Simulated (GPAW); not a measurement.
# Monolayer GeS, strain +3 %: surface electronic structure, part 2 of 2

Aim: the bands that angle-resolved photoemission would see on monolayer GeS, strain +3 %, and the vacuum level.

GPAW 26.7.0; DFT, PBEsol, PAW datasets of GPAW, plane waves, scalar-relativistic.

So far, gap on the k-mesh (eV): step 2 (relaxing the atoms) 1.84.

### 3. Bands by layer

The main run: bands along the zone's path, the DOS and the planar potential.

run.py

```python
import json
import numpy as np
from ase import Atoms
from ase.parallel import paropen
from gpaw import GPAW, PW, FermiDirac, Mixer, MixerDif, setup_paths

setup_paths.insert(0, '.')
atoms = Atoms(['Ge', 'S', 'S', 'Ge'],
              cell=[[3.75538, 0.0, 0.0], [0.0, 4.42797, 0.0], [0.0, 0.0, 17.68104]],
              scaled_positions=[[0.75, 0.629756, 0.570495], [0.25, 0.995959, 0.56007], [0.75, 0.495953, 0.439921], [0.25, 0.129759, 0.429496]],
              pbc=(True, True, True))
params = dict(mode=PW(420),
              xc='PBEsol',
              kpts={'size': (8, 6, 1), 'gamma': True},
              occupations=FermiDirac(0.02),
              nbands=-8,
              maxiter=200,
              txt='gs.txt',
              mixer=Mixer(0.05, 8, 80))
atoms.calc = calc = GPAW(**params)
atoms.get_potential_energy()
ef = calc.get_fermi_level()
nk, ns = len(calc.get_ibz_k_points()), calc.get_number_of_spins()
out = dict(free=atoms.get_potential_energy(force_consistent=True), ef=ef, nel=calc.get_number_of_electrons(), cell=atoms.cell[:], frac=atoms.get_scaled_positions(wrap=False),
           eig=[[calc.get_eigenvalues(k, s) for k in range(nk)] for s in range(ns)], forces=atoms.get_forces(apply_constraint=False))
out['v'] = calc.get_electrostatic_potential().mean(axis=(0, 1))
out['site_potential'] = calc.get_atomic_electrostatic_potentials()
dos = calc.dos(shift_fermi_level=False)
e = ef + np.arange(-30, 12, 0.05)
out['e'], out['dos'] = e - ef, dos.raw_dos(e, width=0.12)
kpts = [[0.5, 0.0, 0.0], [0.458333, 0.0, 0.0], [0.416667, 0.0, 0.0], [0.375, 0.0, 0.0], ..., [0.5, 0.041667, 0.0]]  # list cut here
bands = calc.fixed_density(kpts=kpts, symmetry='off', txt='bands.txt', convergence={'bands': -2})
out['band_e'] = [[bands.get_eigenvalues(k, s) for k in range(len(kpts))] for s in range(ns)]
bands.write('bands.gpw', mode='all')
with paropen('out.json', 'w') as f:
    json.dump(out, f, default=lambda a: a.tolist())
```

Launch:

```console
$ gpaw-setup -f PBEsol Ge > setup.log
$ gpaw-setup -f PBEsol S > setup.log
$ OMP_NUM_THREADS=1 mpirun -n 2 gpaw python run.py > run.log
```

Numbers of over 12 decimals in the logs are rounded to 6 here.

What it wrote:

```text
__  _  _
 | _ |_)|_||  |
 |__||  | ||/\| - 26.7.0

units:  Angstrom and eV
cores:  2
OpenMP: True

Versions:

Paths:
        _gpaw.cpython-312-x86_64-linux-gnu.so

Git-hashes:

OMP_NUM_THREADS: 1

Environment variables:
  GPAW_CPUPY:          False
  GPAW_DEBUG:          False
  GPAW_MPI_BACKEND:    cgpaw
  GPAW_MPI_OPTIONS:    None
  GPAW_NO_C_EXTENSION: False
  GPAW_NO_GPU_MPI:     False
  GPAW_TRACE:          False
  GPAW_USE_GPUS:       False

Input parameters:
  mode=PW(ecut=420.0),
  kpts=MonkhorstPack(size=(8, 6, 1), gamma=True),
  maxiter=200,
  mixer=Pulay(name='pulay', nmaxold=8, beta=0.05, weight=80, sigma=0.015, g_ss=None),
  nbands=-8,
  occupations=Occupations(name='fermi-dirac', width=0.02, fixmagmom=False),
  xc=XC(name='PBEsol')

Diagonalizing LCAO Hamiltonian
Converting LCAO to pw mode
    .--------.
   /|        |
  / |        |
 *  |        |
 |  |        |
 |  |        |
 |  |        |
 |  |        |
 |  |        |
 |  |        |
 |  | S      |
 |  |     Ge |
 |  |        |
 |  |        |
 |  |    S   |
 |  Ge       |
 |  |        |
 |  |        |
 |  |        |
 |  |        |
 |  |        |
 |  |        |
 |  .--------.
 | /        /
 |/        /
 *--------*

Atoms  # Å, Bohr magnetons
|   | symbol |        x |        y |         z |    initial magnetic moments |
|---|--------|----------|----------|-----------|-----------------------------|
| 0 |     Ge | 2.816535 | 2.788541 | 10.086945 | ( 0.0000,  0.0000,  0.0000) |
| 1 |      S | 0.938845 | 4.410077 |  9.902620 | ( 0.0000,  0.0000,  0.0000) |
| 2 |      S | 2.816535 | 2.196065 |  7.778261 | ( 0.0000,  0.0000,  0.0000) |
| 3 |     Ge | 0.938845 | 0.574569 |  7.593936 | ( 0.0000,  0.0000,  0.0000) |

Unit cell  # Å
| periodic |        x |        y |         z |   lengths |    angles |
|----------|----------|----------|-----------|-----------|-----------|
|      yes | 3.755380 | 0.000000 |  0.000000 |  3.755380 | 90.000000 |
|      yes | 0.000000 | 4.427970 |  0.000000 |  4.427970 | 90.000000 |
|      yes | 0.000000 | 0.000000 | 17.681040 | 17.681040 | 90.000000 |

Number of symmetries: 1
Symmetry operations  # r_c * U_cc + t_c -> r_c
|   | kind |            matrix            |
|---|------|------------------------------|
| 0 |  E   |  1, 0, 0,  0, 1, 0,  0, 0, 1 |

BZ-sampling:
  Number of BZ points: 48
  Number of IBZ points: 26

  Monkhorst-Pack size: [8, 6, 1]
  Monkhorst-Pack shift: [0.0625, 0.083333, 0.0]

K-points  # in reciprocal-cell coordinates
|     |                                coordinates |     weight |
|-----|--------------------------------------------|------------|
|   0 | (  0.00000000,   0.00000000,   0.00000000) | 0.02083333 |
|   1 | (  0.00000000,   0.16666667,   0.00000000) | 0.04166667 |
|   2 | (  0.00000000,   0.33333333,   0.00000000) | 0.04166667 |
|   3 | (  0.00000000,   0.50000000,   0.00000000) | 0.02083333 |
|   4 | (  0.12500000,  -0.33333333,   0.00000000) | 0.04166667 |
|   5 | (  0.12500000,  -0.16666667,   0.00000000) | 0.04166667 |
|   6 | (  0.12500000,   0.00000000,   0.00000000) | 0.04166667 |
|   7 | (  0.12500000,   0.16666667,   0.00000000) | 0.04166667 |
|   8 | (  0.12500000,   0.33333333,   0.00000000) | 0.04166667 |
|   9 | (  0.12500000,   0.50000000,   0.00000000) | 0.04166667 |
| ... |                                            |            |
|  25 | (  0.50000000,   0.50000000,   0.00000000) | 0.02083333 |

Plane wave coefficients: 5775
Cutoff: 420.0 eV

Spin-components: 1 (collinear spins)
Bands:           18
Projectors:      20
Spin-degeneracy: 2
Datatype:        complex128

  Storage: CPU
  Wave functions: 43_198_272 bytes (21_599_136 per core)
  Projectors: 55_197_792 bytes (27_598_896 per core)

Parallelization:
  kpt:    2
  domain: 1
  band:   1

Density:
  Valence electrons: 20.0
  Components: 1
  Grid points: [18 21 84]
  Charge: 0.0  # |e|

Potential:
  Grid points: [18 21 84]

species:
  Ge:
    name:    Germanium
    Z:       32.0
    valence: 4
    core:    28
    charge:  0.0  # [|e|]
    compensation charges:
      type: gauss
      rc: 0.32  # [Å]
      lmax: 2
    cutoffs:
      filter: 1.77  # [Å]
      core: 3.42  # [Å]
    projectors
    | kind |    occ | energy [eV] | rcut [Å] |
    |------|--------|-------------|----------|
    |   4s |  2.000 |     -11.738 |    1.005 |
    |   4p |  2.000 |      -3.898 |    1.005 |
    |    s |        |      15.473 |    1.005 |
    |    p |        |      23.314 |    1.005 |
    |    d |        |       0.000 |    1.005 |

    Using partial waves for Ge as LCAO basis

  S:
    name:    Sulfur
    Z:       16.0
    valence: 6
    core:    10
    charge:  0.0  # [|e|]
    compensation charges:
      type: gauss
      rc: 0.24  # [Å]
      lmax: 2
    cutoffs:
      filter: 1.77  # [Å]
      core: 1.66  # [Å]
    projectors
    | kind |    occ | energy [eV] | rcut [Å] |
    |------|--------|-------------|----------|
    |   3s |  2.000 |     -17.192 |    0.974 |
    |   3p |  4.000 |      -6.978 |    0.979 |
    |    s |        |      10.020 |    0.974 |
    |    p |        |      20.234 |    0.979 |
    |    d |        |       0.000 |    0.900 |

    Using partial waves for S as LCAO basis

Reference energy: -135791.918536  # eV

eigensolver:
  PPCG
  Converge bands: occupied
  niter=2

density mixing:
  Pulay-Mixer
  Linear mixing parameters: 0.05
  Old densities: 8
  Fourier metric: weight=80, sigma=0.015

occupation numbers:
  Fermi-Dirac:
    width: 0.0200  # eV

poisson solver:
  ecut: 3360.0  # eV

xc functional:
  name: PBEsol with 2 nearest neighbor stencil

Initialization done in: 2.564 s

convergence criteria:
- Maximum [total energy] change in last 3 cyles: 0.0005 eV / valence electron
- Maximum integral of absolute [dens]ity change: 0.0001 electrons / valence electron
- Maximum integral of absolute [eigenst]ate change: 4e-08 eV^2 / valence electron
maximum number of iterations: 200

SCF iterations
|iter     |     time |      energy | eigst |  dens |
|---------|----------|-------------|-------|-------|
|iter:   1|          |  -19.749878 | -0.26 |       |
|iter:   2|          |  -19.676766 | -1.73 | -0.98 |
|iter:   3|          |  -19.383178 | -2.03 | -1.02 |
|iter:   4|          |  -19.375426 | -3.11 | -1.31 |
|iter:   5|          |  -19.353825 | -2.89 | -1.37 |
|iter:   6|          |  -19.355310 | -3.44 | -2.03 |
|iter:   7|          |  -19.351358c| -3.55 | -2.07 |
|iter:   8|          |  -19.351342c| -5.07 | -2.52 |
|iter:   9|          |  -19.351510c| -4.77 | -2.54 |
|iter:  10|          |  -19.351084c| -4.65 | -2.50 |
|iter:  11|          |  -19.351084c| -6.22 | -3.37 |
|iter:  12|          |  -19.351086c| -6.38 | -3.42 |
|iter:  13|          |  -19.351086c| -7.62c| -4.03c|

Converged in 13 steps
SCF loop duration: 24.732 s (1.902 s/step)
Energy contributions relative to reference atoms: (reference = -135791.918536)

Energy contributions:
  Kinetic:          20.813269
  Coulomb:         -22.606408
  Zero:              0.086075
  External:          0.000000
  Xc:              -17.644023
  Entropy:          -0.000000
  Spinorbit:         0.000000
  ----------------------------
  Free energy:     -19.351086
  Extrapolated:    -19.351086

dipole moment: (0.000237, 9.177832, 0.001121)  # |e|*Ang

Fermi level: -1.527
Eigenvalues  # (at kpt = [0.000, 0.000, 0.000])
| band index |      eig [eV] | occ [0-2] |
|------------|---------------|-----------|
|          0 |       -16.143 |     2.000 |
|        ... |               |           |
|          2 |        -9.801 |     2.000 |
|          3 |        -7.095 |     2.000 |
|          4 |        -6.245 |     2.000 |
|          5 |        -5.574 |     2.000 |
|          6 |        -5.294 |     2.000 |
|          7 |        -3.827 |     2.000 |
|          8 |        -3.553 |     2.000 |
|          9 |        -2.227 |     2.000 |
|         10 |        -0.155 |     0.000 |
|         11 |         0.377 |     0.000 |
|         12 |         1.049 |     0.000 |
|         13 |         1.986 |     0.000 |
|         14 |         2.394 |     0.000 |
|         15 |         3.119 |     0.000 |
|         16 |         3.272 |     0.000 |
|         17 |         3.895 |     0.000 |

Gap: 1.784 eV
Transition (v -> c):
  (s=0, k=0, n=9, [0.00, 0.00, 0.00]) -> (s=0, k=18, n=10, [0.38, 0.00, 0.00])
Direct/indirect transitions are different
Direct gap: 1.979 eV
Transition at: (s=0, k=2, n=9, [0.00, 0.33, 0.00])

Forces  # eV/Ang
|        x |        y |        z |
|----------|----------|----------|
| -0.00000 | -0.01632 |  0.00069 |  # Ge   0
|  0.00000 |  0.02100 |  0.00410 |  # S    1
|  0.00000 |  0.02118 | -0.00448 |  # S    2
|  0.00000 | -0.01650 | -0.00107 |  # Ge   3

Force computation time: 0.218  # s
```

The job ended after 64 s (2 MPI ranks of Intel Xeon at 2.80GHz (Skylake/Cascade Lake), shared host).

This step gave:

* Fermi energy: -1.527 eV
* gap on the k-mesh: 1.784 eV
* upper vacuum level less the lowest empty level (Kohn–Sham affinity): 3.408 eV

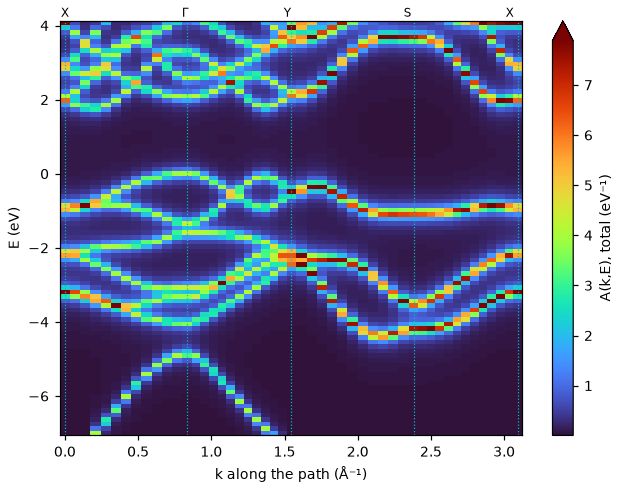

A(k,E), total over k along the path and E. Zero: valence-band maximum.

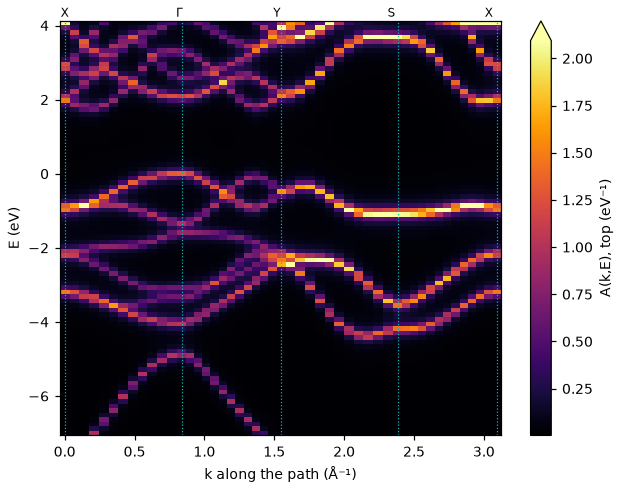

A(k,E), top over k along the path and E. Zero: valence-band maximum.

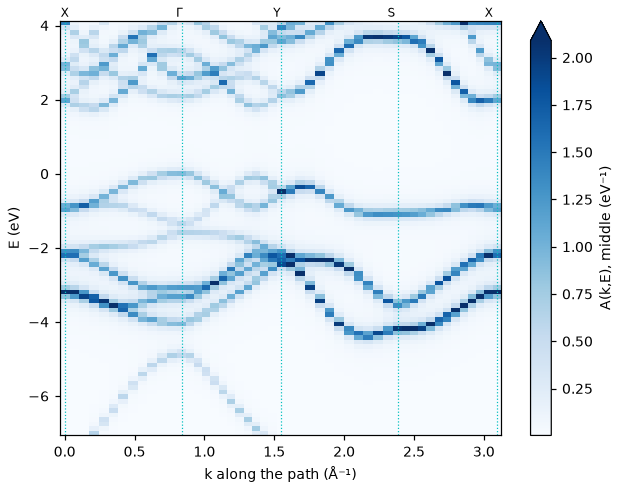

A(k,E), middle over k along the path and E. Zero: valence-band maximum.

Peaks of A(k,E) at the labelled points: for each region the eleven nearest the zero at most, each over 6 % of that point's highest, and the highest may be left out; weight and spread sum the levels within three half widths or 0.3 eV, so near peaks share levels. Peaks of the spectral function, the first 40 of 75 rows:

| point | weight on | E (eV) | A (1/eV) | weight near the peak | rms spread of levels (eV) |
| --- | --- | --- | --- | --- | --- |
| X | total | -3.2 | 7.989 | 2 | 0 |
| X | total | -2.16 | 7.959 | 2 | 0 |
| X | total | -0.92 | 8.011 | 2 | 0 |
| X | total | 2.02 | 8.042 | 2 | 0 |
| X | total | 2.9 | 8.066 | 2 | 0 |
| X | total | 4.08 | 7.952 | 2 | 0 |
| X | top | -3.2 | 1.483 | 0.371 | 0 |
| X | top | -2.16 | 1.614 | 0.405 | 0 |
| X | top | -0.92 | 2.199 | 0.55 | 0 |
| X | top | 2.02 | 1.911 | 0.475 | 0 |
| X | top | 2.9 | 1.834 | 0.454 | 0 |
| X | top | 4.08 | 2.321 | 0.585 | 0 |
| X | middle | -3.2 | 2.655 | 0.666 | 0 |
| X | middle | -2.16 | 2.244 | 0.564 | 0 |
| X | middle | -0.92 | 1.739 | 0.433 | 0 |
| X | middle | 2.02 | 1.454 | 0.361 | 0 |
| X | middle | 2.9 | 1.501 | 0.372 | 0 |
| X | middle | 4.08 | 1.428 | 0.359 | 0 |
| Γ | total | -4.02 | 4.108 | 1 | 0 |
| Γ | total | -3.34 | 4.351 | 2 | 0.14 |
| Γ | total | -3.06 | 4.293 | 2 | 0.14 |
| Γ | total | -1.6 | 4.335 | 2 | 0.137 |
| Γ | total | -1.32 | 4.297 | 2 | 0.137 |
| Γ | total | 0 | 4.026 | 1 | 0 |
| Γ | total | 2.08 | 4.068 | 1 | 0 |
| Γ | total | 2.6 | 4.143 | 1 | 0 |
| Γ | total | 3.28 | 4.095 | 1 | 0 |
| Γ | top | -4.02 | 1.202 | 0.296 | 0 |
| Γ | top | -3.34 | 0.73 | 0.313 | 0.139 |
| Γ | top | -3.06 | 0.641 | 0.313 | 0.139 |
| Γ | top | -1.6 | 0.855 | 0.435 | 0.136 |
| Γ | top | -1.32 | 1.023 | 0.435 | 0.136 |
| Γ | top | 0 | 1.36 | 0.339 | 0 |
| Γ | top | 2.08 | 1.258 | 0.313 | 0 |
| Γ | top | 2.6 | 0.723 | 0.17 | 0 |
| Γ | top | 3.28 | 0.892 | 0.218 | 0 |
| Γ | middle | -4.02 | 1.082 | 0.264 | 0 |
| Γ | middle | -3.34 | 1.351 | 0.596 | 0.139 |
| Γ | middle | -3.06 | 1.214 | 0.596 | 0.139 |
| Γ | middle | -1.6 | 0.657 | 0.289 | 0.137 |

From the valence-band maximum. Table of planar mean, electrostatic potential by z:

| z (Å) | planar mean, electrostatic potential (eV) |
| --- | --- |
| 0 | 5.19 |
| 1 | 5.19 |
| 2 | 5.19 |
| 3 | 5.19 |
| 4 | 5.19 |
| 5 | 5.17 |
| 6 | 4.82 |
| 7 | -1.56 |
| 8 | -12.2 |
| 9 | 1.41 |
| 10 | -18.1 |
| 11 | 2.44 |
| 12 | 5.05 |
| 13 | 5.18 |
| 14 | 5.19 |
| 15 | 5.19 |
| 16 | 5.19 |
| 17 | 5.19 |

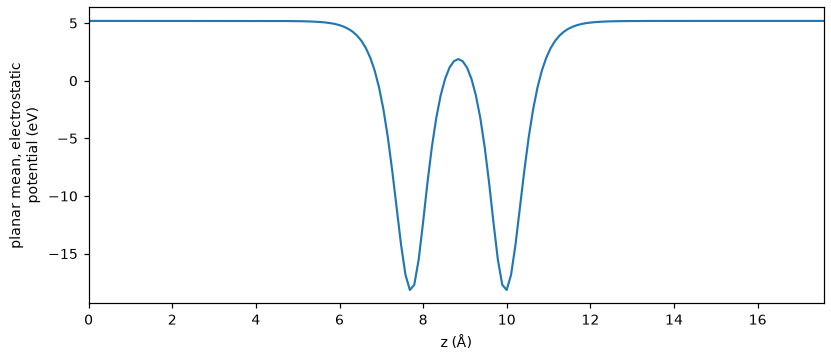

Planar mean, electrostatic potential against z.

The DOS has structure finer than the step of the table below, so its rows give means over 1 eV, whole bins alone (the curve runs from -15.2 to 5.15 eV). Peaks (eV: height): -7.8: 5.53, -3.5: 5.71, -2.5: 5.20, -0.8: 4.32, 2.6: 6.20, 3.9: 4.55, 4.8: 5.19.

Table of DOS by E, zero at the valence-band maximum; means over each step:

| E (eV) | DOS (states/eV/cell) |
| --- | --- |
| -14 | 0.460 |
| -13 | 1.62 |
| -12 | 1.92 |
| -11 | 0 |
| -10 | 0 |
| -9 | 0 |
| -8 | 2.06 |
| -7 | 1.29 |
| -6 | 0.502 |
| -5 | 0.285 |
| -4 | 2.44 |
| -3 | 2.75 |
| -2 | 2.66 |
| -1 | 2.82 |
| 0 | 1.18 |
| 1 | 2.3e-4 |
| 2 | 1.39 |
| 3 | 3.53 |
| 4 | 3.57 |

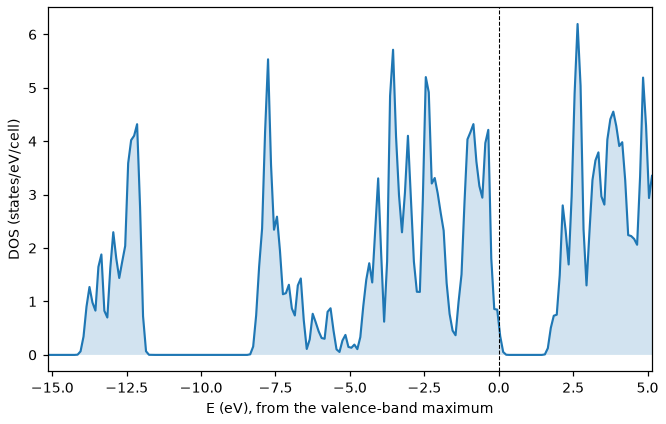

DOS against E.

Electrostatic potential energy averaged over the atom's compensation charge by atom:

| atom | electrostatic potential energy averaged over the atom's compensation charge (eV) |
| --- | --- |
| Ge1 | -116 |
| S2 | -189 |
| S3 | -189 |
| Ge4 | -116 |

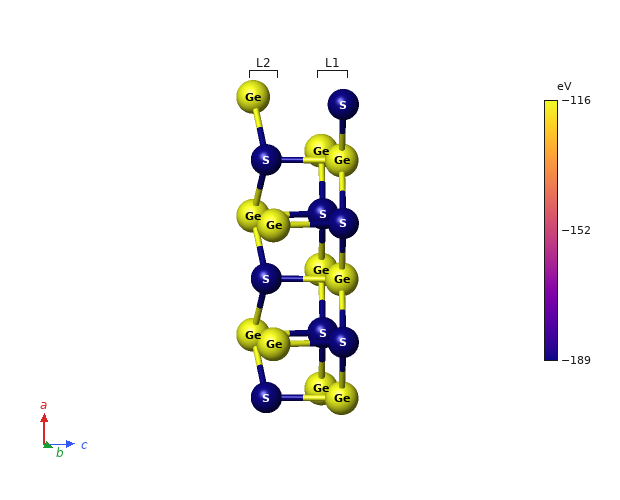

Atoms coloured by electrostatic potential energy averaged over the atom's compensation charge. 2×1×1 cells are drawn. Some periodic images of atoms are drawn too.

States with weight above 0.08 nearest the zero at X of the zone, within the window kept, -7.3 to 4.1 eV (levels that the program groups as degenerate share a row):

| E (eV) | weight, total | weight, top | weight, middle |
| --- | --- | --- | --- |
| -3.19 | 2.00 | 0.37 | 0.67 |
| -2.15 | 2.00 | 0.41 | 0.56 |
| -0.92 | 2.00 | 0.55 | 0.43 |
| 2.02 | 2.00 | 0.47 | 0.36 |
| 2.90 | 2.00 | 0.45 | 0.37 |
| 4.07 | 2.00 | 0.58 | 0.36 |

States with weight above 0.08 nearest the zero at Γ of the zone, within the window kept, -7.3 to 4.1 eV (levels that the program groups as degenerate share a row):

| E (eV) | weight, total | weight, top | weight, middle |
| --- | --- | --- | --- |
| -4.87 | 1.00 | 0.26 | 0.17 |
| -4.02 | 1.00 | 0.30 | 0.26 |
| -3.35 | 1.00 | 0.17 | 0.31 |
| -3.07 | 1.00 | 0.15 | 0.28 |
| -1.60 | 1.00 | 0.19 | 0.15 |
| -1.33 | 1.00 | 0.24 | 0.14 |
| 0.00 | 1.00 | 0.34 | 0.23 |
| 2.07 | 1.00 | 0.31 | 0.17 |
| 2.60 | 1.00 | 0.17 | 0.29 |
| 3.27 | 1.00 | 0.22 | 0.21 |

States with weight above 0.08 nearest the zero at Y of the zone, within the window kept, -7.3 to 4.1 eV (levels that the program groups as degenerate share a row):

| E (eV) | weight, total | weight, top | weight, middle |
| --- | --- | --- | --- |
| -2.40 | 2.00 | 0.58 | 0.62 |
| -2.15 | 2.00 | 0.32 | 0.47 |
| -0.49 | 2.00 | 0.40 | 0.54 |
| 2.14 | 2.00 | 0.50 | 0.29 |
| 3.62 | 2.00 | 0.44 | 0.37 |
| 3.96 | 2.00 | 0.59 | 0.36 |

States with weight above 0.08 nearest the zero at S of the zone, within the window kept, -7.3 to 4.1 eV (levels that the program groups as degenerate share a row):

| E (eV) | weight, total | weight, top | weight, middle |
| --- | --- | --- | --- |
| -4.20 | 2.00 | 0.38 | 0.55 |
| -3.52 | 2.00 | 0.45 | 0.43 |
| -1.06 | 2.00 | 0.65 | 0.40 |
| 3.67 | 2.00 | 0.57 | 0.52 |

The largest force component on a free atom is 0.021 eV/Å, so the atoms are at rest for these settings too.

### 4. Summary of results

* ionisation potential: 5.19 eV
* electron affinity (Kohn–Sham): 3.41 eV

**Reading.** The valence top of monolayer GeS, strain +3 % lies 5.19 eV below the vacuum and the lowest empty level 3.41 eV. The gap on the path is indirect, from Γ to a point between X and Γ. The strain counts from the parent's lattice, not from this functional's own. The affinity uses the Kohn–Sham gap, which is too small, so the true affinity is lower and the true ionisation potential usually higher.

[Logs are printed without paths, hosts, clocks, repeated set-up lines and the standing remarks that a program may print on its own settings, such as how far it seeks lower states.]

[Hosts, paths, dates, database ids (printed as entryN), source tags and the programs' standing remarks are cut or masked in the printed files.]

[Maps of the electrostatic potential energy from the unnamed code leave out the sawtooth potential of an applied field or a dipole correction, so their vacuum need not be flat; work functions include it.]
